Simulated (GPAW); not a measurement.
**I K-edge XANES of CsI (Pm-3m)**

Aim: the near-edge shape at the I K edge of CsI (Pm-3m), and what the core hole does to it.

Method: X-ray absorption from dipole matrix elements to empty bands, plane-wave PAW LDA, in GPAW 26.7.0.

## 1. The structure

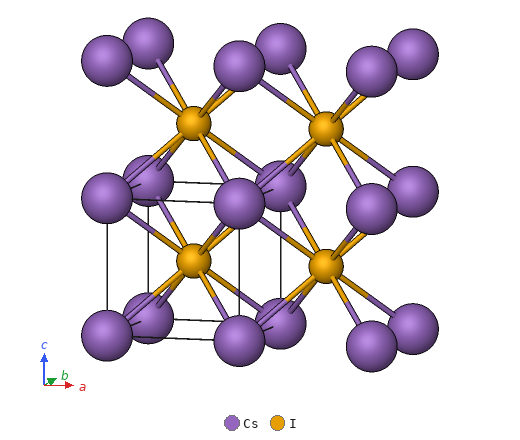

The cell as given, slightly off an axis (caesium purple, iodine orange). 2×1×2 cells are drawn. Some periodic images of atoms are drawn too.

Structure file:

```
Cs I
1.0
     4.56670    0.00000    0.00000
     0.00000    4.56670    0.00000
     0.00000    0.00000    4.56670
Cs I
1 1
Direct
  0.00000 0.00000 0.00000
  0.50000 0.50000 0.50000
```

## 2. The field without a hole

The ground state comes first: it tells whether the system has a gap, which decides how the excited electron is treated.

scf.py reads:

```python
import numpy as np
from ase import Atoms
from ase.parallel import parprint, paropen
from gpaw import GPAW, PW, FermiDirac, Mixer, MixerDif, setup_paths
from gpaw.test import gen
setup_paths.insert(0, '.')
gen('I', name='nch1s', xcname='LDA', corehole=(1, 0, 0), write_xml=True)
from gpaw.mpi import world
world.barrier()

atoms = Atoms('CsI',
    cell=[[4.5667, 0, 0],
     [0, 4.5667, 0],
     [0, 0, 4.5667]],
    scaled_positions=[[0, 0, 0],
     [0.5, 0.5, 0.5]],
    pbc=True)
atoms.calc = calc = GPAW(legacy_gpaw=True, mode=PW(430), xc='LDA', setups={1: 'nch1s'},
    kpts={'size': (6, 6, 6), 'gamma': True}, occupations=FermiDirac(0.05),
    charge=0, mixer=Mixer(0.1, 5, 50), maxiter=150,
    convergence={'density': 0.0001}, txt='scf.txt')
energy = atoms.get_potential_energy() + calc.get_reference_energy()
ef = calc.get_fermi_level()
out = dict(energy=energy, fermi=ef, forces=atoms.get_forces().tolist())
parprint(f'all-electron energy {energy:.4f} eV, Fermi level {ef:.4f} eV')
ev = np.array([[calc.get_eigenvalues(k, s) for k in range(len(calc.get_ibz_k_points()))] for s in range(calc.get_number_of_spins())])
out['homo'], out['lumo'], out['counts'] = ev[ev < ef].max(), ev[ev > ef].min(), sorted(set((ev < ef).sum((0, 2)).tolist()))
out['filled'] = (ev[:, 0] < ef).sum(1).tolist()
import json
with paropen('out.json', 'w') as f:
    json.dump(out, f)
```

Started as:

```bash
$ OMP_NUM_THREADS=1 mpirun -n 4 gpaw python scf.py
```

Numbers of over 12 decimals in the logs are rounded to 6 here.

Log:

```text
Input parameters:
  convergence: {density: 0.0001}
  kpts: {gamma: True,
         size: (6, 6, 6)}
  maxiter: 150
  mixer: {backend: pulay,
          beta: 0.1,
          method: separate,
          nmaxold: 5,
          weight: 50}
  mode: {ecut: 430.0,
         name: pw}
  occupations: {fixmagmom: False,
                name: fermi-dirac,
                width: 0.05}
  setups: {1: nch1s}

Initialize ...

[... PAW data sets ...]

Reference energy: -405017.750490  # eV

Spin-paired calculation

[... convergence settings ...]
Symmetries present (total): 48
  [... symmetry matrices ...]

216 k-points: 6 x 6 x 6 Monkhorst-Pack grid + [1/12,1/12,1/12]
20 k-points in the irreducible part of the Brillouin zone
       k-points in crystal coordinates                weights
   0:     0.00000000    0.00000000    0.00000000          1/216
   1:     0.16666667    0.00000000    0.00000000          6/216
   2:     0.16666667    0.16666667    0.00000000         12/216
   3:     0.16666667    0.16666667    0.16666667          8/216
   4:     0.33333333    0.00000000    0.00000000          6/216
   5:     0.33333333    0.16666667    0.00000000         24/216
   6:     0.33333333    0.16666667    0.16666667         24/216
   7:     0.33333333    0.33333333    0.00000000         12/216
   8:     0.33333333    0.33333333    0.16666667         24/216
   9:     0.33333333    0.33333333    0.33333333          8/216
          ...
  19:     0.50000000    0.50000000    0.50000000          1/216

Wave functions: Plane wave expansion
  Cutoff energy: 430.000 eV
  Number of coefficients (min, max): 1904, 1956
  Pulay-stress correction: 0.000000 eV/Ang^3 (de/decut=0.000000)
  Using FFTW library
  Wavefunction extrapolation:
    Improved wavefunction reuse through dual PAW basis

Occupation numbers: Fermi-Dirac:
  width: 0.0500  # eV

Eigensolver
   Davidson(niter=2)

Densities:
  Coarse grid: 24*24*24 grid
  Fine grid: 48*48*48 grid
  Total Charge: 0.000000

Density mixing:
  Method: separate
  Backend: pulay
  Linear mixing parameter: 0.1
  old densities: 5
  Width of damping distribution: 1.1
  Damping of long wavelength oscillations: 50

[... Hamiltonian set-up ...]
Number of atoms: 2
Number of atomic orbitals: 9
Number of bands in calculation: 9
Number of valence electrons: 16
Bands to converge: occupied

... initialized

Initializing position-dependent things.

Density initialized from atomic densities
Creating initial wave functions:
  9 bands from LCAO basis set

Positions:
   0 Cs     0.000000    0.000000    0.000000    ( 0.0000,  0.0000,  0.0000)
   1 I      2.283350    2.283350    2.283350    ( 0.0000,  0.0000,  0.0000)

Unit cell:
           periodic     x           y           z      points  spacing
  1. axis:    yes    4.566700    0.000000    0.000000    24     0.1903
  2. axis:    yes    0.000000    4.566700    0.000000    24     0.1903
  3. axis:    yes    0.000000    0.000000    4.566700    24     0.1903

  Lengths:   4.566700   4.566700   4.566700
  Angles:   90.000000  90.000000  90.000000

Effective grid spacing dv^(1/3) = 0.1903

iter:   1    -6.352294
iter:   2    -6.278201   -2.37  -1.26
iter:   3    -6.135130   -2.12  -1.33
iter:   4    -6.123109   -2.81  -1.60
iter:   5    -6.120581   -3.15  -1.76
iter:   6    -6.118465c  -4.11  -2.25
iter:   7    -6.118386c  -3.73  -2.46
iter:   8    -6.117923c  -4.48  -2.53
iter:   9    -6.117977c  -5.14  -3.16
iter:  10    -6.117916c  -5.24  -2.92
iter:  11    -6.117916c  -6.98  -4.07c
iter:  12    -6.117916c  -7.33  -4.25c
iter:  13    -6.117916c  -7.60c -4.35c

Converged after 13 iterations.

Dipole moment: (0.000000, -0.000000, -0.000000) |e|*Ang

Energy contributions relative to reference atoms: (reference = -405017.750490)

Kinetic:         +5.015301
Potential:       -4.870648
External:        +0.000000
XC:              -6.195359
Entropy (-ST):   -0.000000
Local:           -0.067210
SIC:             +0.000000
--------------------------
Free energy:     -6.117916
Extrapolated:    -6.117916

Showing only first 2 kpts
 Kpt  Band  Eigenvalues  Occupancy
  0     6      2.21882    2.00000
  0     7      2.21882    2.00000
  0     8      5.84231    0.00000

  1     6      2.17991    2.00000
  1     7      2.17991    2.00000
  1     8      6.44813    0.00000

Fermi level: 3.79399

Gap: 3.533 eV
Transition (v -> c):
  (s=0, k=16, n=7, [0.50, 0.50, 0.00]) -> (s=0, k=0, n=8, [0.00, 0.00, 0.00])
Direct/indirect transitions are different
Direct gap: 3.623 eV
Transition at: (s=0, k=0, n=7, [0.00, 0.00, 0.00])

Forces in eV/Ang:
  0 Cs   -0.00000    0.00000    0.00000
  1 I     0.00000    0.00000   -0.00000
Scalar-relativistic atomic LDA calculation for I (Iodine, Z=53)
Core hole in 1s state (1s occupation: 2.0)
750 radial gridpoints.
|------------------------------------------------|
|------------------------------------------------|
[... the atom generator's iteration count ...]

Energy contributions:
-------------------------
Kinetic:    +7449.955612
XC:          -175.139014
Potential: -14381.528657
-------------------------
Total:      -7106.712060

state      eigenvalue         ekin         rmax
-----------------------------------------------
1s^2.0 : -1209.139615  1543.035640        0.018
2s^2.0 :  -186.928855   323.216333        0.099
2p^6.0 :  -168.047964   304.619507        0.079
3s^2.0 :   -37.712101    93.981618        0.286
3p^6.0 :   -31.567703    87.105136        0.280
3d^10.0:   -22.279455    79.604171        0.232
4s^2.0 :    -6.613382    26.829787        0.681
4p^6.0 :    -4.680349    23.091242        0.715
4d^10.0:    -1.849952    16.785462        0.778
5s^2.0 :    -0.647743     4.526909        1.696
5p^5.0 :    -0.266097     2.796681        2.019
-----------------------------------------------
(units: Bohr and Hartree)

Generating PAW setup
Kinetic energy of the core from tauc = 7665.929858056256
Cutoffs:
rc(s)=2.200
rc(p)=2.200
rc(d)=2.200
rc(vbar)=1.980
rc(comp)=2.200
rc(nct)=2.200

Kinetic energy of the core states: 7426.918390
Charge: 0.0
Core electrons: 46.0
Valence electrons: 7.0
Pseudo-core charge: 1.967241
Shape function alpha=2.066
Pseudo-electron charge 9.858615
state    eigenvalue         norm
--------------------------------
5s(2) :    -0.647743     1.314114
*s    :     0.352257
5p(5) :    -0.266097     1.052629
*p    :     0.733903
*d    :     0.000000
--------------------------------

Diagonalizing with gridspacing h=0.050

state   all-electron     PAW
-------------------------------
5s:      -0.647743    -0.648146
5p:      -0.266097    -0.266411
*d:                    0.036048
*f:                    0.073074
-------------------------------
all-electron energy -405023.8684 eV, Fermi level 3.7940 eV
```

The job ended after 6 s (4 MPI ranks of Arm Neoverse V2, shared host; peak memory 0.17 GiB; 20 s of CPU time).

The mesh shows a gap of 3.53 eV, so the hole is first treated in a charged cell, without the excited electron.

## 3. Spectrum without a core hole, I atom 2

Without a hole the spectrum is the empty density of states of the right symmetry on the absorber, weighted by matrix elements. It needs only the small cell and serves as the baseline. The data set with a hole of occupation 0 only carries the core orbital.

The absorber has 8 Cs at 3.95 Å (cubic, site symmetry m-3m).

xas.py reads:

```python
import numpy as np
from ase import Atoms
from ase.parallel import parprint, paropen
from gpaw import GPAW, PW, FermiDirac, Mixer, MixerDif, setup_paths
from gpaw.test import gen
setup_paths.insert(0, '.')
gen('I', name='nch1s', xcname='LDA', corehole=(1, 0, 0), write_xml=True)
from gpaw.mpi import world
world.barrier()

atoms = Atoms('CsI',
    cell=[[4.5667, 0, 0],
     [0, 4.5667, 0],
     [0, 0, 4.5667]],
    scaled_positions=[[0, 0, 0],
     [0.5, 0.5, 0.5]],
    pbc=True)
atoms.calc = calc = GPAW(legacy_gpaw=True, mode=PW(430), xc='LDA', setups={1: 'nch1s'},
    kpts={'size': (6, 6, 6), 'gamma': True}, occupations=FermiDirac(0.02),
    charge=0, mixer=Mixer(0.1, 5, 50), maxiter=150,
    convergence={'density': 0.0001}, txt='scf.txt')
energy = atoms.get_potential_energy() + calc.get_reference_energy()
ef = calc.get_fermi_level()
out = dict(energy=energy, fermi=ef, forces=atoms.get_forces().tolist())
parprint(f'all-electron energy {energy:.4f} eV, Fermi level {ef:.4f} eV')
ev = np.array([[calc.get_eigenvalues(k, s) for k in range(len(calc.get_ibz_k_points()))] for s in range(calc.get_number_of_spins())])
out['homo'], out['lumo'], out['counts'] = ev[ev < ef].max(), ev[ev > ef].min(), sorted(set((ev < ef).sum((0, 2)).tolist()))
out['filled'] = (ev[:, 0] < ef).sum(1).tolist()

from ase.units import Ha
from gpaw.xas import dipole_matrix_elements
nb = int(calc.get_number_of_electrons() / 2) + 60
top, nb = nb, nb + 8 + nb // 12
nscf = calc.fixed_density(kpts={'size': (4, 4, 4), 'gamma': True}, nbands=nb,
    convergence={'bands': top, 'eigenstates': 1e-5}, maxiter=60, txt='nscf.txt')
cell = atoms.cell.array
ops = [cell.T @ U.T @ np.linalg.inv(cell.T) for U in nscf.wfs.kd.symmetry.op_scc]
filled = [8]  # bands filled in the ground state, by spin
E = np.arange(-25, 34, 0.1)
fwhm = np.interp(E, [4, 25], [10.6, 10.6])
Y, X, zero, highest = 0, 0, 1e9, 1e9
for spin in range(nscf.get_number_of_spins()):
    wfs = nscf.wfs
    A = dipole_matrix_elements(wfs.setups[1])
    eps = np.zeros((wfs.kd.nibzkpts, nb))
    d = np.zeros((3, A.shape[1], wfs.kd.nibzkpts, nb), complex)
    for kpt in wfs.kpt_u:
        if kpt.s == spin and 1 in kpt.P_ani:
            eps[kpt.k] = kpt.eps_n * Ha
            d[:, :, kpt.k] = (kpt.weight * wfs.nspins / 2) ** 0.5 * np.inner(A, kpt.P_ani[1])
    world.sum(eps)
    world.sum(d)
    T = np.einsum('amkn,bmkn->abkn', d, d.conj()).real
    T = sum(np.einsum('ai,ijkn,bj->abkn', R, T, R) for R in ops) / len(ops)
    empty = np.ones_like(eps, bool) & (np.arange(nb) >= filled[spin])
    zero, highest = min(zero, eps[empty].min()), min(highest, eps[:, top - 1].min())
    lines = [(eps, T, empty)] if spin == 0 else lines + [(eps, T, empty)]
for eps, T, empty in lines:
    f = np.einsum('aakn->akn', T).reshape(3, -1)
    x = eps.ravel() - zero
    w = np.interp(x, E, fwhm) / 2.35482
    g = np.exp(-0.5 * ((E[:, None] - x) / w) ** 2) / (w * (2 * np.pi) ** 0.5)
    Y = Y + (f * empty.ravel()) @ g.T
    X = X + (f * ~empty.ravel()) @ g.T
out.update(E=E.round(2).tolist(), xas=Y.tolist(), xes=X.tolist(), zero=zero, valid=highest - zero, nk=len(eps), nb=nb)
for i in range(0, len(E), 10):
    parprint(f'{E[i]:7.2f}', *(f'{v:10.3e}' for v in Y[:, i]))
import json
with paropen('out.json', 'w') as f:
    json.dump(out, f)
```

Started as:

```bash
$ OMP_NUM_THREADS=1 mpirun -n 4 gpaw python xas.py
```

Log:

```text
Input parameters:
  convergence: {density: 0.0001}
  kpts: {gamma: True,
         size: (6, 6, 6)}
  maxiter: 150
  mixer: {backend: pulay,
          beta: 0.1,
          method: separate,
          nmaxold: 5,
          weight: 50}
  mode: {ecut: 430.0,
         name: pw}
  occupations: {fixmagmom: False,
                name: fermi-dirac,
                width: 0.02}
  setups: {1: nch1s}

Initialize ...

[...]
*p    :     0.733903
*d    :     0.000000
--------------------------------

Diagonalizing with gridspacing h=0.050

state   all-electron     PAW
-------------------------------
5s:      -0.647743    -0.648146
5p:      -0.266097    -0.266411
*d:                    0.036048
*f:                    0.073074
-------------------------------
all-electron energy -405023.8684 eV, Fermi level 3.7940 eV
[...]
32.00  1.169e-08  1.169e-08  1.169e-08
  33.00  1.150e-08  1.150e-08  1.150e-08
[key lines of the parts left out:]
Converged after 13 iterations.
Dipole moment: (-0.000000, -0.000000, -0.000000) |e|*Ang
Free energy:     -6.117916
Fermi level: 3.79399
```

The job ended after 9 s (4 MPI ranks; peak memory 0.19 GiB).

The I K spectrum, I atom 2, no core hole (energy from the lowest empty level; intensity scaled to a mean of 1 over the first 20 eV):

```csv
E (eV),intensity
-2.0,0.34
-0.5,0.49
1.0,0.66
2.5,0.82
4.0,0.94
5.5,1.01
7.0,1.05
8.5,1.05
10.0,1.05
11.5,1.05
13.0,1.06
14.5,1.07
16.0,1.08
17.5,1.10
19.0,1.11
20.5,1.12
22.0,1.13
23.5,1.13
25.0,1.13
26.5,1.13
28.0,1.11
29.5,1.09
31.0,1.06
```

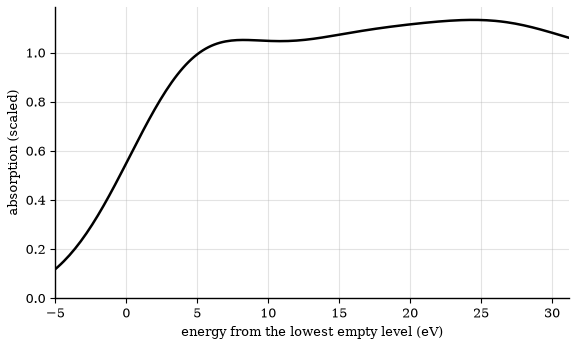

The I K edge, I atom 2, no core hole: main maxima at 24.4 eV.

Main maxima below 25 eV (height): 24.4 eV (1.13). A K edge sees empty p states on the absorber.

The same matrix elements for filled bands give the I K emission of I atom 2 (ground-state approximation; energy from the lowest empty level, largest value 1):

| E (eV) | emission |
| --- | --- |
| -24.0 | 0.00 |
| -22.5 | 0.00 |
| -21.0 | 0.00 |
| -19.5 | 0.00 |
| -18.0 | 0.01 |
| -16.5 | 0.03 |
| -15.0 | 0.06 |
| -13.5 | 0.12 |
| -12.0 | 0.23 |
| -10.5 | 0.38 |
| -9.0 | 0.57 |
| -7.5 | 0.77 |
| -6.0 | 0.92 |
| -4.5 | 1.00 |
| -3.0 | 0.97 |
| -1.5 | 0.84 |
| 0.0 | 0.65 |
| 1.5 | 0.45 |
| 3.0 | 0.28 |

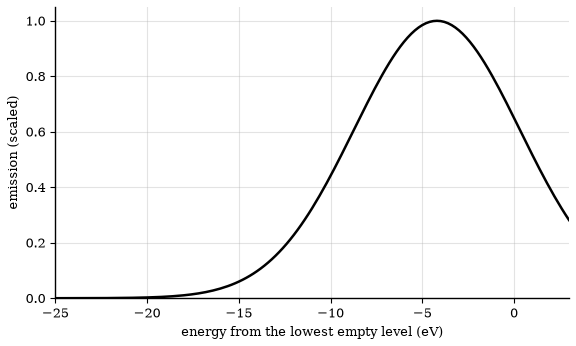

X-ray emission from the filled bands.

Emission maxima: -4.2 eV (1.00).

## 4. Supercell without a hole, the energy reference

The photon energy needs a difference of total energies, so the cell and mesh of the coming hole run are first run without a hole.

scf.py, as its differences from that of step 2:

```diff
@@ -10,11 +10,17 @@
 
-atoms = Atoms('CsI',
-    cell=[[4.5667, 0, 0],
-     [0, 4.5667, 0],
-     [0, 0, 4.5667]],
+atoms = Atoms('Cs4I4',
+    cell=[[4.5667, 4.5667, 4.5667],
+     [-4.5667, 4.5667, -4.5667],
+     [-4.5667, -4.5667, 4.5667]],
     scaled_positions=[[0, 0, 0],
-     [0.5, 0.5, 0.5]],
+     [0, 0.5, 0.5],
+     [0.5, 0, 0.5],
+     [0.5, 0.5, 0],
+     [0.5, 0, 0],
+     [0.5, 0.5, 0.5],
+     [0, 0, 0.5],
+     [0, 0.5, 0]],
     pbc=True)
-atoms.calc = calc = GPAW(legacy_gpaw=True, mode=PW(430), xc='LDA', setups={1: 'nch1s'},
-    kpts={'size': (6, 6, 6), 'gamma': True}, occupations=FermiDirac(0.05),
+atoms.calc = calc = GPAW(legacy_gpaw=True, mode=PW(430), xc='LDA', setups={4: 'nch1s'},
+    kpts={'size': (3, 3, 3), 'gamma': True}, occupations=FermiDirac(0.02),
     charge=0, mixer=Mixer(0.1, 5, 50), maxiter=150,
```

Started as:

```bash
$ OMP_NUM_THREADS=1 mpirun -n 4 gpaw python scf.py
```

Log:

```text
Input parameters:
  convergence: {density: 0.0001}
  kpts: {gamma: True,
         size: (3, 3, 3)}
  maxiter: 150
  mixer: {backend: pulay,
          beta: 0.1,
          method: separate,
          nmaxold: 5,
          weight: 50}
  mode: {ecut: 430.0,
         name: pw}
  occupations: {fixmagmom: False,
                name: fermi-dirac,
                width: 0.02}
  setups: {4: nch1s}

Initialize ...

[...]
5s(2) :    -0.647743     1.314114
*s    :     0.352257
5p(5) :    -0.266097     1.052629
*p    :     0.733903
*d    :     0.000000
--------------------------------

Diagonalizing with gridspacing h=0.050

state   all-electron     PAW
-------------------------------
5s:      -0.647743    -0.648146
5p:      -0.266097    -0.266411
*d:                    0.036048
*f:                    0.073074
-------------------------------
all-electron energy -1620095.4712 eV, Fermi level 3.7940 eV
[key lines of the parts left out:]
Converged after 12 iterations.
Dipole moment: (0.000000, -0.000000, -0.000000) |e|*Ang
Free energy:    -24.469237
Fermi level: 3.79398
```

It took 9.8 s on 4 MPI ranks; peak memory 0.23 GiB.

Reference energy: -1620095.471 eV with the cores included.

(Continued in part 2 of 3.)

[Banner, clock and machine lines of the logs are left out without a mark of their own.]

[Logs are printed without paths, hosts, clocks, repeated set-up lines and the standing remarks that a program may print on its own settings, such as how far it seeks lower states.]

[Hosts, paths, dates, database ids (printed as entryN), source tags and the programs' standing remarks are cut or masked in the printed files.]

[Lists of maxima count a maximum above −3 eV only where it reaches 4 % of the highest in the window and stands out from its surroundings by 2 % of it (1.5 % where it reaches 55 %); shoulders and weaker maxima are passed over, and of the rest the first, up to two pre-edge ones and the few strongest are named.]
